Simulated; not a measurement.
## The valence band of TiTe2 as photoemission sees it

What would valence photoemission of TiTe2 look like, and what sets its shape?

What experiments report for this system:
- Band energy, bonding Te 5pxy band along Gamma-A, energy below the Fermi level (non-dispersive, spin-orbit split peak): 1.7 eV (angle-resolved photoemission at normal emission, photon energies 11.5-33 eV; cleaved single crystal; weak peak, vanishing in the middle of the final-state energy range; spin-orbit split, but a single approximate energy is given for the pair). “Three-dimensional band structure of layered TiTe2: Photoemission final-state effects”, 2006, arxiv:cond-mat/0604285.

Program: an electronic-structure code. Level of theory: DFT, PBE, plane-wave PAW, default files, scalar-relativistic, in the first sound run; inputs show where later runs differ. Results are calculated unless marked as measured.

### Step 1. The starting structure

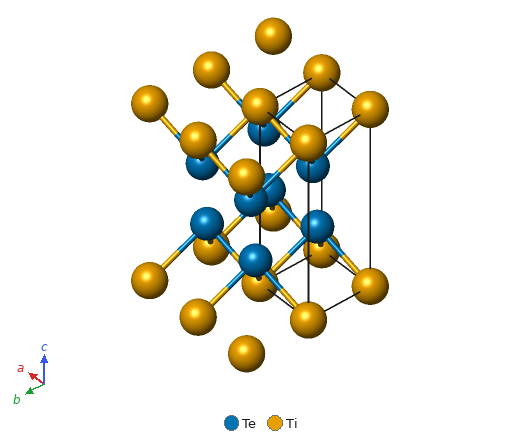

The starting structure, seen from a free direction (tellurium blue, titanium orange). 2×2×1 cells are drawn. Bonds to atoms that aren't drawn are left out. Some periodic images of atoms are drawn too.

As a file:

```cif
data_structure
_symmetry_space_group_name_H-M 'P 1'
_symmetry_Int_Tables_number 1
_cell_length_a 3.7770
_cell_length_b 3.7770
_cell_length_c 6.4980
_cell_angle_alpha 90.000
_cell_angle_beta 90.000
_cell_angle_gamma 120.000
_cell_volume 80.28
loop_
_atom_site_label
_atom_site_type_symbol
_atom_site_fract_x
_atom_site_fract_y
_atom_site_fract_z
_atom_site_occupancy
Te1 Te 0.33333 0.66667 0.73720 1
Te2 Te 0.66667 0.33333 0.26280 1
Ti3 Ti 0.00000 0.00000 0.00000 1
```

### Step 2. The base run

The base run gives the projected DOS, from which the spectra are built. The DOS is taken on a denser mesh than the density.

File input.yaml:

```yaml
crystal:
  lattice:
    - [3.777, 0.0, 0.0]
    - [-1.8885, 3.2709779501, 0.0]
    - [0.0, 0.0, 6.498]
  atoms:
    - { symbol: Te, position: [0.3333333333, 0.6666666667, 0.7372] }
    - { symbol: Te, position: [0.6666666667, 0.3333333333, 0.2628] }
    - { symbol: Ti, position: [0.0, 0.0, 0.0] }
kpoints:
  mp_grid: { grid: [12, 12, 4] }
  band_path:
    path:
      - [[0.0, 0.0, 0.0], [0.5, 0.0, 0.0], [0.333333, 0.333333, 0.0], [0.0, 0.0, 0.0], [0.0, 0.0, 0.5], [0.5, 0.0, 0.5], [0.333333, 0.333333, 0.5], [0.0, 0.0, 0.5]]
      - [[0.5, 0.0, 0.5], [0.5, 0.0, 0.0]]
      - [[0.333333, 0.333333, 0.5], [0.333333, 0.333333, 0.0]]
    npoints: 10
scf:
  occupations: { method: fermi_dirac, width: 0.02 }
  n_extra_bands: 10
hamiltonian:
  xc: pbe
  pseudopotentials: { kind: paw }
output:
  forces: true
  stress: true
  dos:
    projected: true
    de: 0.05
    e_range: [-30, 12]
    nscf_kmesh: { grid: [18, 18, 8] }
  fatbands: true
  write_density: true
  write_potential: true
  elf: true
  volumetric_format: npy
```

Launch:

```console
> dft run input.yaml --threads 2 --pin off --max-ram 4096MiB --backend cpu --events-out ev --progress --plain --runs-dir out
```

Numbers of over 12 decimals in the logs are rounded to 6 here.

The log of the run:

```text
scf.n_extra_bands = 10 over 22 filled bands (N_el = 44.0): the run solves 32 bands
Engine: dft, x86_64-unknown-linux-gnu
Pseudopotentials: kind: paw
Pseudopotential: Te, paw, valence charge 16, recommended cutoff 420 eV (normal), Te.paw
Pseudopotential: Ti, paw, valence charge 12, recommended cutoff 420 eV (normal), Ti.paw
Functional definition: PBE
  parameter kappa = 0.804
  parameter beta = 0.066725
  exchange = pbe_x(kappa = kappa, mu = beta*pi^2/3)
  correlation = pbe_c(beta = beta)
Crystal: 3 atoms, lattice volume = 80.279 Å³
Basis set: ecut = 420 eV, 1581 PW (Γ), exchange–correlation on 54×54×90 points (8 copies of the dense FFT grid, shifted against one another)
Bands: 32, of which v1, the nominal top of the filled ones, is band 22 counted from 1 (21 counted from 0)
Symmetry: 12 space group operations
Space group: P-3m1 (ITA 164), of the structure as read, at distance tolerance 4.3e-5 Å
k-points: 69 of 576
Non-local potential: Te, projectors of the file, l = 0: 2, l = 1: 2, l = 2: 2, l = 3: 2
Non-local potential: Ti, projectors of the file, l = 0: 3, l = 1: 2, l = 2: 3, l = 3: 1
PAW form: soft (Blöchl's): semilocal exchange-correlation on the pseudo side does not see the compensation charge
PAW one-centre angular grid: Te, 590 points (default); XC on 64 Gauss nodes
PAW one-centre angular grid: Ti, 590 points (default); XC on 64 Gauss nodes
Initial density: superposition of atomic densities (neutral atoms: chi_scale 0, normalization atom), corrected by the library's trained network
Initial wavefunctions: pseudopotential atomic-orbital guess
Functional: x = pbe(κ = 0.804, μ = 0.219515), c = pbe(β = 0.066725)
SCF iter   1: F=—  HF=-16461.677198 eV  |F-HF|=—  |Δ(HF+E_count)|=         —  Δρ=2.85e-3  dr2=1.15e-2  ethr=1.77e-3  ⟨swp⟩=6.2  Hψ=10276  notcnv=0  defer=2
preconditioner: auto → LDOS  [metal: Δε(μ)=0.042 eV  Ē_g=8.954 eV  σ=0.020 eV  W_gap=0.43  n_scr=22 (ndim 8)  ℏωp=16.6 eV  f_vac=0.014  D(μ)=1.78/eV (n_scr^D=10)  β→1.0]
SCF iter   2: F=—  HF=-16461.676974 eV  |F-HF|=—  |Δ(HF+E_count)|=   2.24e-4  Δρ=2.38e-3  dr2=8.40e-3  ethr=2.62e-5  ⟨swp⟩=2.1  Hψ=4562  notcnv=0  defer=317
SCF iter   3: F=—  HF=-16461.675881 eV  |F-HF|=—  |Δ(HF+E_count)|=   1.09e-3  Δρ=3.27e-4  dr2=1.14e-4  ethr=1.91e-5  ⟨swp⟩=2.8  Hψ=2960  notcnv=0  defer=317
SCF iter   4: F=—  HF=-16461.675891 eV  |F-HF|=—  |Δ(HF+E_count)|=   1.03e-5  Δρ=1.00e-4  dr2=1.28e-5  ethr=2.60e-7  ⟨swp⟩=2.9  Hψ=3443  notcnv=0  defer=317
SCF iter   5: F=—  HF=-16461.675875 eV  |F-HF|=—  |Δ(HF+E_count)|=   1.66e-5  Δρ=3.30e-5  dr2=1.03e-6  ethr=2.91e-8  ⟨swp⟩=2.0  Hψ=3337  notcnv=0  defer=317
SCF iter   6: F=—  HF=-16461.675875 eV  |F-HF|=—  |Δ(HF+E_count)|=   3.75e-8  Δρ=1.05e-5  dr2=1.01e-7  ethr=2.35e-9  ⟨swp⟩=2.0  Hψ=3337  notcnv=0  defer=317
SCF iter   7: F=-16461.675875 eV  HF=-16461.675875 eV  |F-HF|=2.50e-9  |Δ(HF+E_count)|=   2.49e-8  Δρ=2.55e-6  dr2=3.42e-9  ethr=2.27e-10  ⟨swp⟩=13.4  Hψ=14620  notcnv=0
SCF 1 converged in 7 iterations: F = -16461.675875 eV  dr2 = 3.42e-9
  greatest PAW one-centre occupation: 0.999 electrons in one spin orbital (limit 2), on the Ti atom at site 2 (counted from 0), in its partial waves of l = 0
NSCF: frozen V_eff on 93 k-points
NSCF: frozen V_eff on 266 k-points
SCF converged after 7 iterations
Free energy (F): -16461.675875 eV
Harris-Foulkes:  -16461.675875 eV  (|F-HF|=2.50e-9)
Internal energy: -16461.673711 eV  (E = F + TS)
E sigma→0 (E₀):  -16461.674793 eV
Entropy (-TS):   -0.002164 eV (-0.721 meV/atom)
Fermi energy:    10.333893 eV
--- Per-component energies (eV) ---
  E_band       = -668.418291
  E_kinetic    = 633.169164
  E_local      = -3434.136714  (includes V_loc(G=0)·N_el)
  E_nonlocal   = -611.956737
  E_hartree    = 2003.331069
  E_xc         = -346.536550
  E_vxc        = -330.936229  (∫ρ·V_xc dr)
  E_paw        = -10372.602030  (= ΣΔE_a)
  E_vpaw       = -931.220815  (= ΣTr[D̂ρ^β])
  E_aug_tail   = -0.000223  (compensation charges beyond the density's cutoff)
  E_ewald      = -4332.941691
  E_smearing   = -0.002164  (= −TS)
  E_closure    = -0.000000  (closes the sum)
  Σ components = -16461.675875   (vs F -16461.675875, Δ=0.00e0)
--- Forces (eV/Å), atoms counted from 1 ---
  atom   1  Te     0.00000000    -0.00000000    -0.01969267
  atom   2  Te     0.00000000     0.00000000     0.01969267
  atom   3  Ti    -0.00000000    -0.00000000     0.00000000
  max |Σ_I F_I| component: 1.31e-30 eV/Å
--- Stress (GPa, compression-positive) ---
        0.649127      -0.000000      -0.000000
        0.000000       0.649127       0.000000
       -0.000000      -0.000000       1.349771
  P = ⅓ Tr σ = 0.8827 GPa (8.827 kbar)
--- Band table (eV; the first three rows and the last of 69) ---
  k-point 0: bands = [... 18 lower, 8.5946, 10.6291, 10.6747, 10.6747, 10.8382, 11.3381, 11.3381, 13.3293, ... 6 higher]
  k-point 1: bands = [... 18 lower, 8.6295, 9.2524, 10.6689, 10.6689, 11.1711, 11.1711, 11.2243, 13.5501, ... 6 higher]
  k-point 2: bands = [... 18 lower, 8.6666, 8.6666, 10.6640, 10.6640, 11.0212, 11.0212, 11.2991, 13.7599, ... 6 higher]
  k-point 68: bands = [... 18 lower, 6.5819, 7.0521, 8.5645, 8.5645, 11.2649, 11.2712, 11.2712, 13.2643, ... 6 higher]
```

It took 20 s on 2 threads of Intel Xeon Platinum 8259CL at 2.50GHz (Skylake/Cascade Lake), shared host; peak memory 0.69 GiB; 34 s of CPU time.

Reading the cycles: dr2 is the Hartree energy of the density residual (eV), the measure of convergence; HF is the Harris–Foulkes estimate of the energy, which meets the free energy F at convergence.

Numbers from this step:

```yaml
free_energy: -16461.6759 eV
energy_at_zero_smearing: -16461.6748 eV
smearing_term_ts: 0.002164 eV
fermi_energy: 10.33 eV
symmetry_operations: 12
pressure: 0.8827 GPa
zero_of_energy: Fermi level
share_of_occupied_states_in_no_projected_shell: 0.0117 of the occupied states in the window
dos_at_the_fermi_level: 1.435 states/eV/cell
```

The electronic bands at the labelled points (eV, zero at the Fermi level; # counts the bands kept):

| point | #5 | #6 | #7 | #8 | #9 | #10 | #11 | #12 |
| --- | --- | --- | --- | --- | --- | --- | --- | --- |
| Γ | -1.71 | 0.32 | 0.37 | 0.37 | 0.53 | 1.03 | 1.03 | 3.02 |
| M | -2.75 | -2.44 | -1.78 | -1.17 | -0.01 | 1.12 | 1.45 | 2.38 |
| K | -3.69 | -2.40 | -2.38 | -2.38 | 0.95 | 1.40 | 1.40 | 2.03 |
| Γ | -1.71 | 0.32 | 0.37 | 0.37 | 0.53 | 1.03 | 1.03 | 3.02 |
| A | -1.64 | -1.64 | 0.36 | 0.36 | 0.71 | 0.71 | 0.99 | 3.45 |
| L | -2.44 | -2.06 | -1.02 | -0.65 | -0.30 | 1.11 | 1.43 | 2.57 |
| H | -3.73 | -3.25 | -1.74 | -1.74 | 0.96 | 0.96 | 0.96 | 2.96 |
| A | -1.64 | -1.64 | 0.36 | 0.36 | 0.71 | 0.71 | 0.99 | 3.45 |
| jump to L | -2.44 | -2.06 | -1.02 | -0.65 | -0.30 | 1.11 | 1.43 | 2.57 |
| M | -2.75 | -2.44 | -1.78 | -1.17 | -0.01 | 1.12 | 1.45 | 2.38 |
| jump to H | -3.73 | -3.25 | -1.74 | -1.74 | 0.96 | 0.96 | 0.96 | 2.96 |
| K | -3.69 | -2.40 | -2.38 | -2.38 | 0.95 | 1.40 | 1.40 | 2.03 |

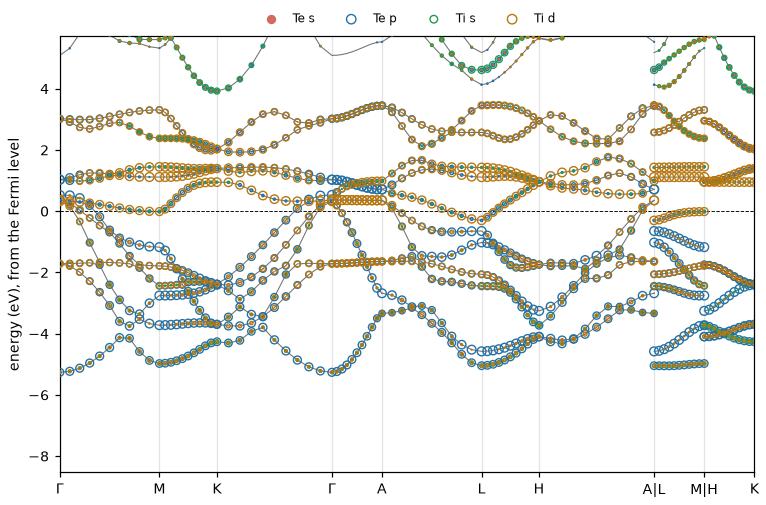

Electronic bands along the path; dots are coloured as in the legend, and their area grows with the weight.

The DOS has structure finer than the step of the table below, so its rows give means over 1 eV, whole bins alone (the curve runs from -13.9 to 7.28 eV). Peaks (eV: height): total -10.4: 6.74, -1.7: 5.34, 0.5: 3.61, 1.2: 9.54; Te 5p -4.1: 2.84, -2.5: 2.45, -1.8: 3.11, 1.2: 1.67; Ti 3d -1.7: 2.09, 0.5: 2.90, 1.2: 7.68, 2.3: 1.85; Te 5s -10.4: 6.14; Ti 4s -11.9: 0.201, -4.3: 0.262, 5.3: 0.320, 6.9: 0.277.

* holds the states left over by the projection beside any projected weight of its own. Table of DOS by E, zero at the Fermi level; means over each step; values in states/eV/cell:

| E (eV) | total | Te 5p | Ti 3d | Te 5s | Ti 4s | Ti 4p* |
| --- | --- | --- | --- | --- | --- | --- |
| -13 | 8.7e-4 | 3.9e-6 | 0 | 5.5e-4 | 3.2e-4 | 0 |
| -12 | 0.570 | 0.0207 | 0.00231 | 0.398 | 0.147 | 0.00140 |
| -11 | 2.58 | 0.0889 | 0.0990 | 2.25 | 0.139 | 0.0122 |
| -10 | 0.844 | 0.0123 | 0.0518 | 0.767 | 0.00881 | 0.00373 |
| -9 | 0 | 0 | 0 | 0 | 0 | 0 |
| -8 | 0 | 0 | 0 | 0 | 0 | 0 |
| -7 | 0 | 0 | 0 | 0 | 0 | 0 |
| -6 | 0 | 0 | 0 | 0 | 0 | 0 |
| -5 | 0.717 | 0.536 | 0.0747 | 0.0170 | 0.0842 | 0.00498 |
| -4 | 2.57 | 2.04 | 0.278 | 0.0793 | 0.138 | 0.0306 |
| -3 | 2.08 | 1.56 | 0.345 | 0.0623 | 0.0673 | 0.0421 |
| -2 | 4.04 | 2.57 | 1.29 | 0.0687 | 0.0300 | 0.0699 |
| -1 | 2.12 | 1.50 | 0.516 | 0.0395 | 0.0122 | 0.0521 |
| 0 | 1.68 | 0.422 | 1.18 | 0.0200 | 0.0113 | 0.0446 |
| 1 | 4.35 | 0.802 | 3.42 | 0.0249 | 0.0476 | 0.0537 |
| 2 | 1.90 | 0.560 | 1.18 | 0.0432 | 0.0274 | 0.0888 |
| 3 | 2.55 | 1.05 | 1.28 | 0.0538 | 0.0340 | 0.135 |
| 4 | 0.155 | 0.0165 | 0.00771 | 0.00257 | 0.0366 | 0.0916 |
| 5 | 1.28 | 0.136 | 0.0476 | 0.0255 | 0.267 | 0.804 |
| 6 | 2.13 | 0.143 | 0.0483 | 0.0329 | 0.258 | 1.65 |

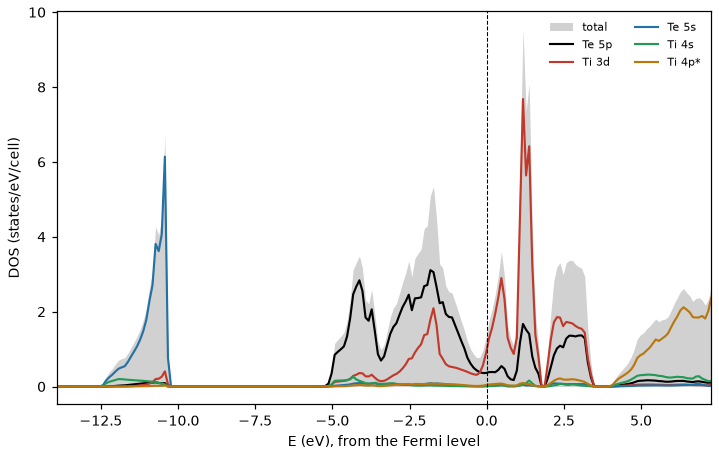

DOS against E.

Sums over each group's atoms; a table of it gives point samples, which can step over narrow peaks. The DOS of the group by E, zero at the Fermi level; values in states/eV:

| E (eV) | Te1: Te 5p | Ti3: Ti 3d | Te1: Te 5s | Ti3: Ti 4s |
| --- | --- | --- | --- | --- |
| -12 | 0.0193 | 0.00136 | 0.412 | 0.178 |
| -10 | 0 | 0 | 0 | 0 |
| -8 | 0 | 0 | 0 | 0 |
| -6 | 0 | 0 | 0 | 0 |
| -4 | 2.36 | 0.326 | 0.0860 | 0.119 |
| -2 | 2.68 | 1.38 | 0.0716 | 0.0298 |
| 0 | 0.372 | 0.988 | 0.0164 | 0.00905 |
| 2 | 0.321 | 0.745 | 0.0396 | 0.0108 |
| 4 | 0.00700 | 0.00230 | 7.0e-4 | 0.0186 |
| 6 | 0.138 | 0.0455 | 0.0291 | 0.248 |

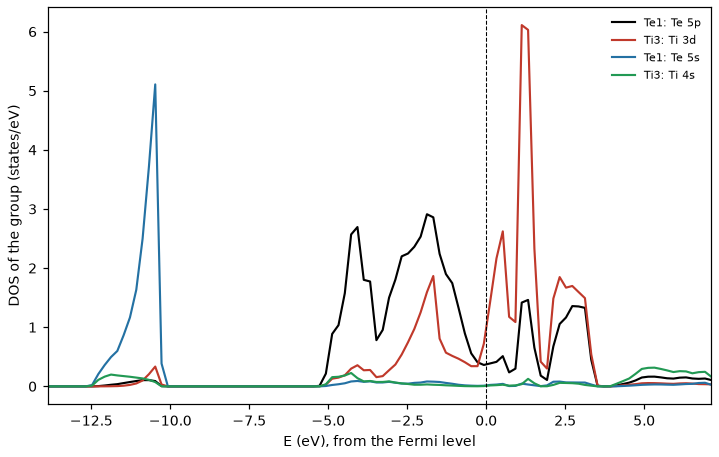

DOS of the group against E.

This run's widths, added to any smearing of the DOS itself: Gaussian 0.3 eV, Lorentzian 0.2 eV plus 0.03 an eV of depth. Table of intensity by binding energy, zero at the Fermi level; values in % of the maximum within 13 eV:

```csv
binding energy (eV),21.2 eV,100 eV,900 eV,1486.7 eV,5414.7 eV
0,16.4,21.1,12.8,10.7,6.86
2,93.2,90.1,95.5,87.9,59.9
4,49.1,26.1,69.2,68.3,48.8
6,1.83,1.23,2.97,2.92,2.23
8,0.579,0.701,2.25,2.26,2.08
10,2.16,6.86,27.8,28.3,28.3
12,-,4.24,22.2,22.6,22.1
```

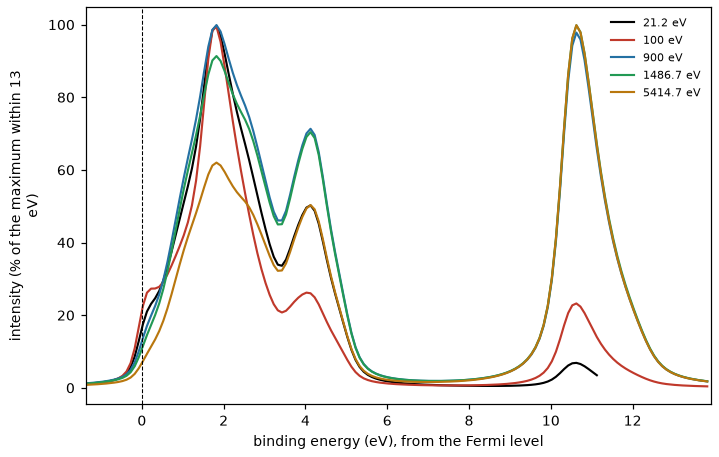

Intensity against binding energy.

Maxima picked by a test of local sharpness, so broad peaks and shoulders can be missing; peaks within 0.45 eV of a curve's cut are left out. Valence peaks, by row:

```
photon energy (eV)  binding energy (eV)  height (% of the maximum within 13 eV)  main shell  its share (%)
              21.2                 10.6                                   6.924       Ti 3d          65.38
              21.2                  4.1                                   50.34       Te 5p           79.2
              21.2                  1.8                                     100       Te 5p          50.61
               100                 10.6                                   23.32       Te 5s          61.42
               100                 4.05                                   26.29       Ti 3d          73.07
               100                  1.8                                     100       Ti 3d           91.5
               900                10.65                                   97.97       Te 5s          95.01
               900                  4.1                                   71.37       Te 5p          88.02
               900                  1.8                                     100       Te 5p          79.72
              1487                10.65                                     100       Te 5s           96.1
              1487                  4.1                                   70.43       Te 5p          90.99
              1487                  1.8                                   91.42       Te 5p          88.96
              5415                10.65                                     100       Te 5s          97.68
              5415                  4.1                                   50.35       Te 5p          90.98
              5415                  1.8                                   62.05       Te 5p           93.7
```

Shapes are the site's partial DOS without matrix elements, which overweights lines from ligand s bands. Intensity, Ti L-alpha against emission energy less the core level's binding energy, zero at the Fermi level; read off at these points:

```
emission energy less the core level's binding energy (eV)  intensity, Ti L-alpha (% of the unpolarised maximum)
                                                    -13.0                                                 0.303
                                                    -12.0                                                 0.921
                                                    -11.0                                                  6.13
                                                    -10.6                                                  9.04
                                                    -10.0                                                  3.63
                                                     -9.0                                                 0.668
                                                     -8.0                                                 0.501
                                                     -7.0                                                 0.631
                                                     -6.0                                                  1.18
                                                     -5.0                                                  7.40
                                                     -4.0                                                  22.1
                                                     -3.0                                                  30.2
                                                     -2.0                                                  94.2
                                                     -1.8                                                  99.5
                                                     -1.0                                                  44.6
                                                      0.0                                                  22.1
                                                      1.0                                                  1.74
```

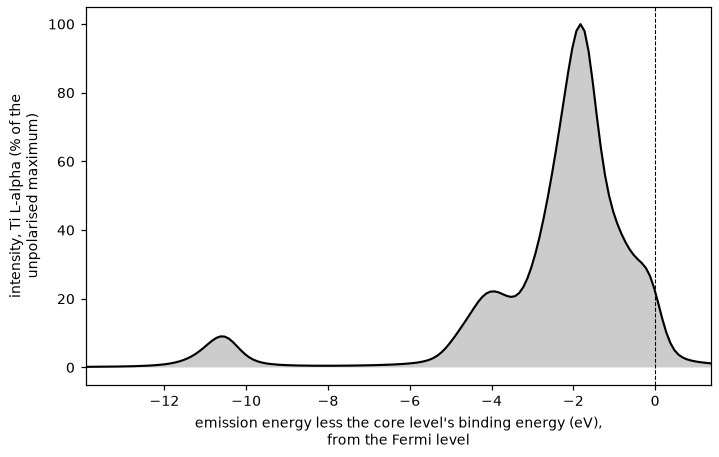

Intensity, Ti L-alpha against emission energy less the core level's binding energy.

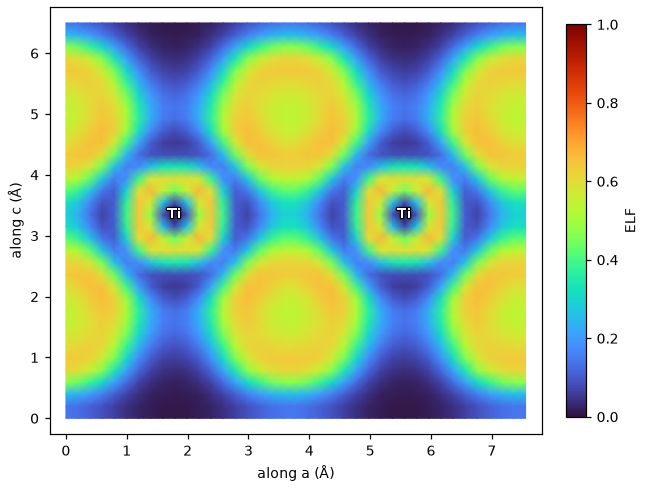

ELF in the ac plane at fractional y = 0.000, with atoms of Ti within 0.2 Å of it. It is the smooth field of the valence electrons, not physical close to the nuclei. The map starts off the cell's origin, so that atoms lie inside it.

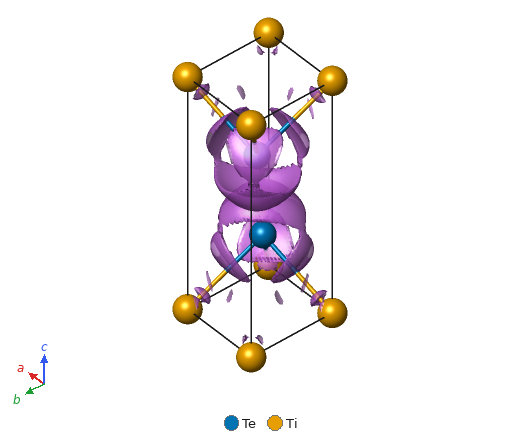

Surface of ELF = 0.65. Bonds to atoms that aren't drawn are left out.

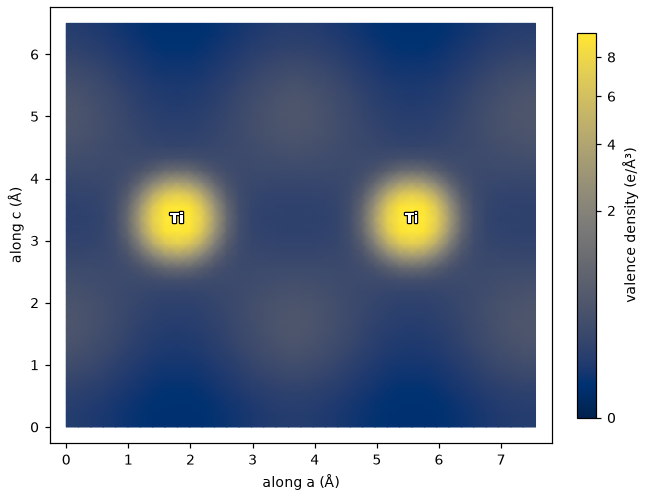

Valence density in the ac plane at fractional y = 0.000, with atoms of Ti within 0.2 Å of it. It is the smooth field of the valence electrons, not physical close to the nuclei. The map starts off the cell's origin, so that atoms lie inside it. The colour scale is stretched toward low values.

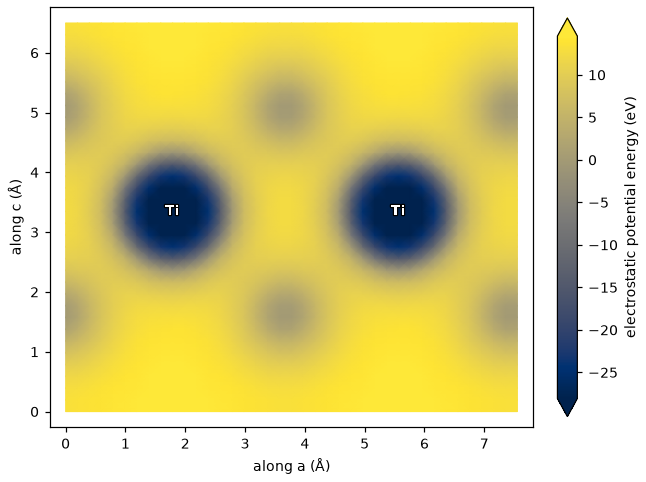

Electrostatic potential energy in the ac plane at fractional y = 0.000, with atoms of Ti within 0.2 Å of it. With pseudopotentials it is smooth inside the atoms' cores, unlike the true potential. The map starts off the cell's origin, so that atoms lie inside it.

The spectra weight each projected shell by its atomic cross section (Dirac–Hartree–Slater) and angular factor, for linear light with the analyser at 54.7° from the polarisation. Broadening, on top of any smearing of the DOS itself: a Gaussian of 0.3 eV and a Lorentzian of 0.2 eV plus 0.03 times the binding energy (full widths), Fermi edge at 300 K. Curves are cut 10 eV under the photon energy, above any shell that the free atom's threshold puts out of reach, or at the lower edge of the window: 11.2 eV at 21.2 eV, 13.9 eV at 100 eV, 13.9 eV at 900 eV, 13.9 eV at 1486.7 eV and 13.9 eV at 5414.7 eV. A star in tables and legends marks shells that hold the states left over by the projection (1.2 % of the filled ones), a stand-in for orbitals that the files don't project on. Dipole terms alone, which is rough above 3 keV; no background, satellites or final-state effects.

[end of part 1 of 3]

[Logs are printed without paths, hosts, clocks, repeated set-up lines and the standing remarks that a program may print on its own settings, such as how far it seeks lower states.]

[Hosts, paths, dates, database ids (printed as entryN), source tags and the programs' standing remarks are cut or masked in the printed files.]

[Maps of the electrostatic potential energy from the program leave out the sawtooth potential of an applied field or a dipole correction, so their vacuum need not be flat; work functions include it.]

[Peak lists hold at most the 14 tallest peaks of each spectrum; further lines can be left out.]
